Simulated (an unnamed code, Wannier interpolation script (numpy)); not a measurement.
# Strain and the Hall conductivities of Re, part 2 of 2

How sensitive is the Hall response of Re to the lattice?

unnamed code; PBE, plane waves, spinors with spin–orbit coupling; Wannier interpolation.

So far. Step 7 (Sums over the zone): The model follows the run's bands within 1.5 eV of the Fermi energy to 8.8 meV r.m.s. and 40 meV at worst, inside the 50 and 400 meV that were set as limits. Step 7 (Sums over the zone): On the meshes from coarse to fine the spin Hall component z:xy at 100 K reads 82, 121 and 130 (hbar/e) S/cm. The last step changes it by about 7 %.

## 8. Self-consistent run, the unnamed code

Level of this step: PBE plane-wave DFT on spinors with spin-orbit coupling, PAW potentials (unnamed code).

The cell is changed (axial strain -0.040, counted from the unstrained cell), and the chain is run anew.

The cell differs from the one that the last finished run ended in (a 2.657 → 2.818 Å, b 2.657 → 2.818 Å, c 4.815 → 4.280 Å).

input.yaml

```yaml
crystal:
  lattice:
    - [2.8177297, 0.0, 0.0]
    - [-1.40886485, 2.4402255, 0.0]
    - [0.0, 0.0, 4.279872]
  atoms:
    - { symbol: Re, position: [0.3333333333, 0.6666666667, 0.25] }
    - { symbol: Re, position: [0.6666666667, 0.3333333333, 0.75] }
kpoints:
  mp_grid: { grid: [9, 9, 5] }
  band_path:
    path:
      - [0.0, 0.0, 0.0]
      - [0.5000000001, -1.0e-10, 0.0]
      - [0.3333333334, 0.3333333331, 0.0]
      - [0.0, 0.0, 0.0]
      - [0.0, 0.0, 0.5]
      - [0.5000000001, -1.0e-10, 0.5]
    npoints: 15
scf:
  occupations: { method: fermi_dirac, width: 0.05 }
  n_extra_bands: 24
  max_iter: 120
hamiltonian:
  xc: pbe
magnetization:
  noncollinear: true
  spin_orbit: true
output:
  write_bands: true
  eigenvalues: true
checkpoint:
  write: ck
```

The run is started by

```console
dft run input.yaml --threads 4 --pin off --max-ram 9216MiB --backend cpu --events-out ev --progress --plain --runs-dir out
```

Numbers of over 12 decimals in the logs are rounded to 6 here.

The log of the run:

```text
[...]
Crystal: 2 atoms, lattice volume = 29.428 Å³
Basis set: ecut = 420 eV, 579 PW (Γ)
Bands: 54, of which v1, the nominal top of the filled ones, is band 30 counted from 1 (29 counted from 0)
Symmetry: 24 space group operations + 24 with time reversal
[...]
k-points: 36 of 405
Projection manifold: j_resolved (fully-relativistic pseudo-atomic orbitals)
[...]
k-point 0: bands = [... 26 lower, 22.8437, 22.8437, 23.6782, 23.6782, 23.8133, 23.8133, 23.9960, 23.9960, ... 20 higher]
  k-point 1: bands = [... 26 lower, 22.8121, 22.8121, 23.1864, 23.1864, 23.9506, 23.9506, 24.5194, 24.5194, ... 20 higher]
  k-point 2: bands = [... 26 lower, 22.0935, 22.0935, 22.3134, 22.3134, 22.6043, 22.6043, 25.9618, 25.9618, ... 20 higher]
  k-point 35: bands = [... 26 lower, 21.8310, 21.8310, 23.9194, 23.9194, 24.8700, 24.8700, 27.1299, 27.1299, ... 20 higher]
[key lines of the parts left out:]
SCF converged after 7 iterations
Magnetization: |M| = 0.0000 μB,  M = (+0.0000, +0.0000, +0.0000) μB
Free energy (F): -21789.883809 eV
Fermi energy:    23.958164 eV
```

The job ended after 2.9 s (4 threads of Intel Xeon Platinum 8559C (Emerald Rapids), shared host; peak memory 0.51 GiB).

Read from the output:

```yaml
fermi_energy: 23.96 eV
```

The run, held to time reversal, converged; its Fermi energy lies at 23.96 eV on this program's zero.

## 9. Overlaps and projections

The Wannier step is made anew for this run.

Trial orbitals: Re 6s, Re 6p and Re 5d (36 spinor functions). The windows are counted from the Fermi energy of the run before: outer to 41.4 eV above it, frozen to 3.0 eV.

input.yaml, the sections that differ from step 8:

```yaml
kpoints:
  mp_grid: { grid: [9, 9, 5] }
checkpoint:
  read: ck
output:
  wannier:
    kmesh: [6, 6, 3]
    projections:
      - { species: Re, l: s, shell: 6 }
      - { species: Re, l: p, shell: 6 }
      - { species: Re, l: d, shell: 5 }
    seedname: w
    disentanglement: { window: [14.01, 65.39], frozen_window: [14.01, 26.96] }
# crystal, scf, hamiltonian, magnetization: as in step 8
```

The log of the run:

```text
[...]
Crystal: 2 atoms, lattice volume = 29.428 Å³
Basis set: ecut = 420 eV, 579 PW (Γ)
Bands: 54, of which v1, the nominal top of the filled ones, is band 30 counted from 1 (29 counted from 0)
Symmetry: 24 space group operations + 24 with time reversal
[...]
k-points: 36 of 405
Projection manifold: j_resolved (fully-relativistic pseudo-atomic orbitals)
[...]
k-point 0: bands = [... 26 lower, 22.8437, 22.8437, 23.6782, 23.6782, 23.8133, 23.8133, 23.9960, 23.9960, ... 20 higher]
  k-point 1: bands = [... 26 lower, 22.8121, 22.8121, 23.1864, 23.1864, 23.9506, 23.9506, 24.5194, 24.5194, ... 20 higher]
  k-point 2: bands = [... 26 lower, 22.0935, 22.0935, 22.3134, 22.3134, 22.6043, 22.6043, 25.9618, 25.9618, ... 20 higher]
  k-point 35: bands = [... 26 lower, 21.8310, 21.8310, 23.9194, 23.9194, 24.8700, 24.8700, 27.1299, 27.1299, ... 20 higher]
[key lines of the parts left out:]
SCF converged after 2 iterations
Magnetization: |M| = 0.0000 μB,  M = (+0.0000, +0.0000, +0.0000) μB
Free energy (F): -21789.883809 eV
Fermi energy:    23.958161 eV
```

The job ended after 7.2 s (4 threads; peak memory 0.65 GiB; 16 s of CPU time).

The run wrote the overlaps, projections and energies for the next step.

## 10. Interpolation on dense meshes

The script again builds its own model from the overlaps and sums it.

berry.in

```
seed = w
model = projections
fermi_energy = 23.95816
temperature = 100
threads = 4
electrons = 14
meshes = 30 30 15  60 60 30  90 90 45
reduce_mesh = true
outer_window = 14.01 63.78
frozen_window = 14.01 26.96
subspace_iterations = 15
spread_steps = 150
start = atomic
l_leaves_out = 3 4  # p shells of the metals
broadening = 0.1
bands_file = bands.tsv
path = 0 0 0  0.5 -1e-10 0  0.33333333 0.33333333 0  0 0 0  0 0 0.5  0.5 -1e-10 0.5
check_window = 1.5
```

The run is started by

```console
python berry.py berry.in
```

The log of the run:

```text
Wannier interpolation of Berry-phase quantities

 bands 84, functions 36, k-points 108 (6 6 3), neighbours 8
 states in the outer window: 62 to 66; frozen: 14 to 20
 subspace: Omega_I = 33.6919 A^2 after 15 iterations; least singular value of the projections 5.12e-02; spread descent 150 steps; share on the trial orbitals 0.9875
 total spread 43.6908 A^2
   n      centre (A)                     spread (A^2)
   1   -0.2108    2.1548    1.1216     1.2161
   2    0.2043    2.1478    1.1186     1.2056
   3    1.2000    0.2851    3.2603     1.2165
   4    1.6178    0.2840    3.2585     1.2149
   5    0.0041    1.8566    0.4680     1.2955
   6    0.0332    1.8509    0.4826     1.2855
[...]
sums are averaged over 48 operations of the point group (24 with time reversal)
 Fermi level of the model for 14 electrons at 100 K: 23.9741 eV (+16 meV from the typed one)

 bands on the path within 1.5 eV of the Fermi level: miss against the run's own, r.m.s. 20.0 meV, largest 155 meV (1019 levels)
 model ready after 29 s

 anomalous Hall conductivity at the Fermi level (S/cm)
   mesh            T = 0: yz          zx          xy    |  T: yz          zx          xy       seconds   points summed
   30   30   15          0.0         0.0         0.0  |         0.0         0.0         0.0      10.5     13500
   60   60   30          0.0         0.0         0.0  |         0.0         0.0         0.0       6.5      9072
   90   90   45          0.0         0.0         0.0  |         0.0         0.0         0.0      20.3     23328
 mesh 30 30 15: spin Hall z:xy x:yz y:zx    -210.3    -550.7    -533.2; orbital    4479.2    4695.3    3593.4; Nernst   0.000   0.000   0.000
 mesh 60 60 30: spin Hall z:xy x:yz y:zx    -209.6    -489.9    -541.4; orbital    4505.1    4758.0    3534.7; Nernst   0.000   0.000   0.000
 mesh 90 90 45: spin Hall z:xy x:yz y:zx    -202.3    -502.9    -550.8; orbital    4512.3    4733.4    3511.7; Nernst   0.000   0.000   0.000
 largest part removed by the averaging on the shifted mesh 30 30 15 (noise of model and mesh): ahc 8, shc 54, ohc 127

 at the Fermi level, T = 100 K: states below 14.000, density of states 2.105 /eV a cell
[...]
plasma energies xx yy zz (eV):    6.198    6.198    6.472
[...]
spin Hall conductivity ((hbar/e) S/cm); rows current, columns field
   x         0.0        0.0        0.0
             0.0        0.0     -502.9
             0.0      550.8        0.0
   y         0.0        0.0      502.9
             0.0        0.0        0.0
          -550.8        0.0        0.0
   z         0.0     -202.3        0.0
           202.3        0.0        0.0
             0.0        0.0        0.0
 orbital (atom-centred) Hall conductivity ((hbar/e) S/cm); rows current, columns field
   x         0.0        0.0        0.0
             0.0        0.0     4733.4
             0.0    -3511.7        0.0
   y         0.0        0.0    -4733.4
             0.0        0.0        0.0
          3511.7        0.0        0.0
   z         0.0     4512.3        0.0
         -4512.3        0.0        0.0
             0.0        0.0        0.0
[...]
done after 66 s
```

Wall time 66 s (4 threads); peak memory 0.51 GiB.

The model follows the run's bands within 1.5 eV of the Fermi energy to 20 meV r.m.s. and 155 meV at worst, inside the 50 and 400 meV that were set as limits.

On the meshes from coarse to fine the spin Hall component z:xy at 100 K reads -210, -210 and -202 (hbar/e) S/cm. The last step changes it by about 4 %.

## 11. Trends

| run | spin Hall conductivity ((hbar/e) S/cm) | miss along the path near the Fermi energy, r.m.s. (eV) | core-minutes |
| --- | --- | --- | --- |
| unstrained | -189 | 0.0193 | 5.0 |
| axial strain +0.080 | 130 | 0.00877 | 6.2 |
| axial strain -0.040 | -202 | 0.0200 | 5.1 |

The runs together, line x:yz. Table of spin Hall conductivity, x:yz by shift of the Fermi energy, zero at the neutral filling; values in (hbar/e) S/cm:

| shift of the Fermi energy (eV) | unstrained | axial strain +0.080 | axial strain -0.040 |
| --- | --- | --- | --- |
| -1.4 | -1730 | -1297 | -1546 |
| -1.2 | -1205 | -1160 | -921 |
| -1.0 | -779 | -777 | -299 |
| -0.8 | -975 | -719 | -109 |
| -0.6 | -733 | -708 | -138 |
| -0.4 | -512 | -713 | -290 |
| -0.2 | -616 | -999 | -680 |
| 0.0 | -460 | -1116 | -503 |
| 0.2 | -120 | -1216 | -425 |
| 0.4 | -275 | -1023 | -160 |
| 0.6 | -425 | -778 | -383 |
| 0.8 | -445 | -711 | -337 |
| 1.0 | -459 | -781 | -243 |
| 1.2 | -403 | -714 | -115 |
| 1.4 | -348 | -682 | -112 |

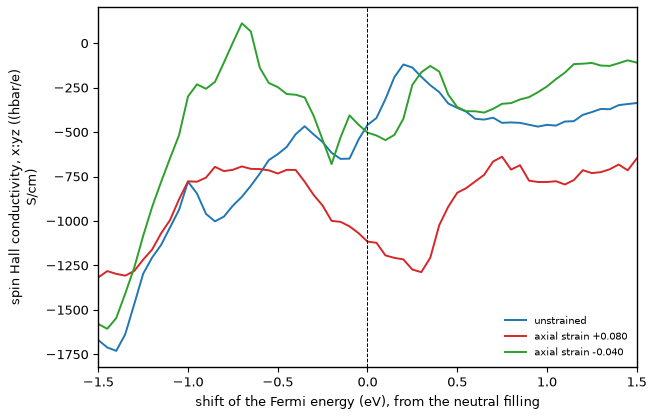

Spin Hall conductivity, x:yz against shift of the Fermi energy.

The three components z:xy, x:yz and y:zx, in (ħ/e) S/cm:

| run | z:xy | x:yz | y:zx |
| --- | --- | --- | --- |
| unstrained | -189 | -460 | -567 |
| axial strain +0.080 | 130 | -1116 | -496 |
| axial strain -0.040 | -202 | -503 | -551 |

## 12. Outcome

```yaml
spin_hall_conductivity_z_xy_unstrained: -189 (hbar/e) S/cm
spin_hall_conductivity_z_xy_axial_strain_plus_0p080: 130 (hbar/e) S/cm, in doubt
spin_hall_conductivity_z_xy_axial_strain_minus_0p040: -202 (hbar/e) S/cm
```

What this shows: The component that moves most, x:yz, spans -1116 to -460 (ħ/e) S/cm over the 3 runs whose values stand, and z:xy spans -202 to 130. Atoms moved with the cell and were not relaxed. In doubt for axial strain +0.080: the spin Hall value (on the coarsest mesh the averaging over the point group removed a part that isn't small against it). The key l_leaves_out is set in some of the runs alone, so the orbital Hall values in their logs rest on different operators. Some of the Wannier steps also ran the program's own minimisation, which adds to their cost and isn't used in the sums. Axial strain changes the main axis by the stated share at fixed volume. Only the intrinsic part is computed; wherever there are carriers, scattering adds side-jump and skew parts of either sign.

[Logs and program files are shortened in this print: banners, set-up blocks, solver, clock and traceback lines can be left out without a mark of their own.]

[Logs are printed without paths, hosts, clocks, repeated set-up lines and the standing remarks that a program may print on its own settings, such as how far it seeks lower states.]

[Hosts, paths, dates, database ids (printed as entryN), source tags and the programs' standing remarks are cut or masked in the printed files.]

[Where a cell is said to come from a database of computed structures, the database is the Materials Project.]

[Lattice constants of own cells that a recipe calls measured were typed without a cited source.]
